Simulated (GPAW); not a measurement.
**C: what the settings do to the optical spectrum**

How far do the settings move the optical read-outs of C? The cell comes from an older database entry, whose edges can differ from later determinations, mostly by under a per cent.

Program: GPAW 26.7.0. Level of theory: DFT, PBE, plane-wave PAW (GPAW data sets), scalar-relativistic, RPA, optical limit. Results are calculated unless marked as measured.

The database entry behind the starting cell differs from later determinations by our own check (an axis about 1.2 % long against later determinations), so it need not match the best structure at ambient conditions.

### Step 1. The structure

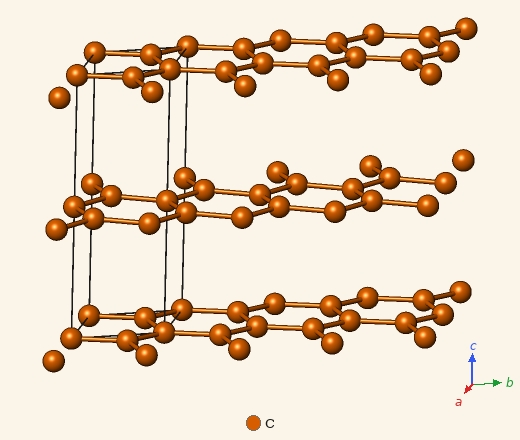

The cell as given, slightly off an axis (carbon orange). 2×4×1 cells are drawn. Bonds to atoms that aren't drawn are left out. Some periodic images of atoms are drawn too.

As a file:

```cif
data_structure
_symmetry_space_group_name_H-M 'P 1'
_symmetry_Int_Tables_number 1
_cell_length_a 2.4700
_cell_length_b 2.4700
_cell_length_c 6.7900
_cell_angle_alpha 90.000
_cell_angle_beta 90.000
_cell_angle_gamma 120.000
_cell_volume 35.88
loop_
_atom_site_label
_atom_site_type_symbol
_atom_site_fract_x
_atom_site_fract_y
_atom_site_fract_z
_atom_site_occupancy
C1 C 0.66667 0.33333 0.50500 1
C2 C 0.33333 0.66667 0.00500 1
C3 C 0.00000 0.00000 0.50000 1
C4 C 0.00000 0.00000 0.00000 1
```

### Step 2. Dielectric function, RPA

Transitions between filled and empty bands, summed over the zone, give the optical response, so mesh, band count and broadening shape it.

The induced potential is part of this response.

df.py reads:

```python
from gpaw.response.df import DielectricFunction

df = DielectricFunction('full.gpw', frequencies={'type': 'nonlinear', 'domega0': 0.03, 'omega2': 8},
                        ecut=70,
                        eta=0.12,
                        nbands=30,
                        rate=0.1,
                        txt='df.txt')
for direction in ['x', 'z']:
    df.get_dielectric_function(xc='RPA', direction=direction, filename=f'df_{direction}.csv')
```

Command:

```bash
$ OMP_NUM_THREADS=1 python df.py
```

Numbers of over 12 decimals in the logs are rounded to 6 here.

Log:

```text
Using integrator: PointIntegrator
NonLinearFrequencyDescriptor(from 0.000 to 53.918 eV, 475 points)
Nonperiodic BCs:  [False False False]
Using integrator: PointIntegrator
NonLinearFrequencyDescriptor(from 0.000 to 53.918 eV, 475 points)
Nonperiodic BCs:  [False False False]
Using integrator: PointIntegrator

Calculating chi0 body with:
    Ground state adapter containing:
    Number of spins: 1
    Number of kpoints: 1125
    Number of irreducible kpoints: 119
    Number of completely occupied states: 6
    Number of partially occupied states: 10

[...]
Integral kind: spectral function wings

Calculating drude chi0 with:
    Number of frequency points:475
    Plasma frequency decay rate: 0.1 eV

    Ground state adapter containing:
    Number of spins: 1
    Number of kpoints: 1125
    Number of irreducible kpoints: 119
    Number of completely occupied states: 6
    Number of partially occupied states: 10

Symmetries of q_c:
    Direct symmetries (Uq -> q): 6
    Indirect symmetries (TUq -> q): 6
In total 12 allowed symmetries.

119 groups of equivalent kpoints. 89.422222% reduction.

Integral kind: intraband
Plasma frequency:
[[0.73+0.j 0.  -0.j 0.  +0.j]
 [0.  -0.j 0.73+0.j 0.  -0.j]
 [0.  +0.j 0.  -0.j 0.35+0.j]]
```

Run time: 9.6 s. Hardware: 1 thread of Arm Neoverse V2, shared host; peak memory 0.22 GiB.

Numbers from this step:

- centre of weight of the strongest loss peak in the window: 6.920 eV

The Im ε has structure finer than the step of the table below, so its rows give means over 1 eV, whole bins alone (the curve runs from 0.305 to 14.0 eV). Peaks (eV: height): E ∥ x 1.6: 17.8, 2.7: 13.3, 3.9: 17.0, 13.7: 8.98; E ∥ z 3.7: 0.985, 10.9: 2.77, 11.9: 5.83, 13.3: 3.98.

Sum at mesh points, not converged in k. Table of Im ε by photon energy; means over each step:

```csv
photon energy (eV),E ∥ x,E ∥ z
1,16.3,0.0856
2,9.62,0.469
3,9.13,0.473
4,11.4,0.693
5,4.13,0.254
6,1.59,0.133
7,0.764,0.0749
8,0.455,0.0736
9,0.271,0.0985
10,0.299,0.292
11,0.925,2.59
12,3.55,4.55
13,5.78,2.94
```

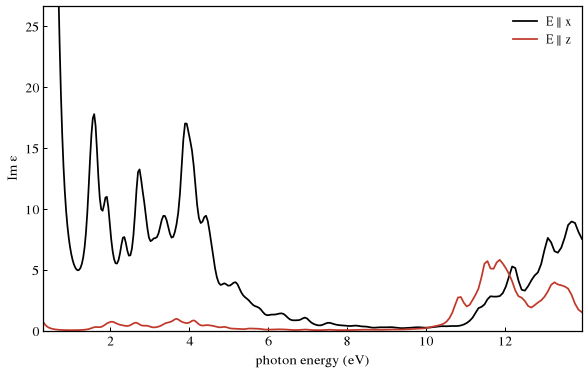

Im ε against photon energy.

### Step 3. ALDA kernel with scissors of 2 eV

ALDA on top of RPA lets exchange and correlation respond too.

This step: DFT, PBE, plane-wave PAW (GPAW data sets), scalar-relativistic, linear-response TDDFT with the ALDA kernel, optical limit (GPAW 26.7.0).

Edit df.py of step 2 so:

```diff
@@ -7,4 +7,5 @@
                         rate=0.1,
+                        eshift=2,
                         txt='df.txt')
 for direction in ['x', 'z']:
-    df.get_dielectric_function(xc='RPA', direction=direction, filename=f'df_{direction}.csv')
+    df.get_dielectric_function(xc='ALDA', direction=direction, filename=f'df_{direction}.csv')
```

Command:

```bash
$ OMP_NUM_THREADS=1 python df.py
```

Log:

```text
Using integrator: PointIntegrator
NonLinearFrequencyDescriptor(from 0.000 to 53.918 eV, 475 points)
Nonperiodic BCs:  [False False False]

--- standard output ---
[traceback left out]
AssertionError: A rigid energy shift cannot be applied to the conduction bands if there is no band gap
```

Run time: 0.8 s. Hardware: 1 thread; peak memory 0.12 GiB.

The run ended with an error.

The program's message: “AssertionError: A rigid energy shift cannot be applied to the conduction bands if there is no band gap”

### Step 4. Results

- centre of weight of the strongest loss peak in the window, first axis: 6.92 eV

The carriers' damping of 0.1 eV is typed, not computed; it shapes the response at the lowest energies. GPAW's carrier term has the form −ωp²/(ω + i·rate)², which damps like twice the rate and fails at low energy, so the curves leave the lowest energies out. In the base run the sum runs over mesh points 0.20 Å⁻¹ apart with no interpolation, so peaks are partly noise of the mesh, and the Drude plasma energy, a sum over the Fermi surface, isn't converged. Besides steps told in other documents, this task had 10 steps that the program refused or didn't finish; those not told in a step above aren't shown.

[Machine, clock and banner lines and Python warnings are left out of the logs.]

[Logs are printed without paths, hosts, clocks, repeated set-up lines and the standing remarks that a program may print on its own settings, such as how far it seeks lower states.]

[Hosts, paths, dates, database ids (printed as entryN), source tags and the programs' standing remarks are cut or masked in the printed files.]
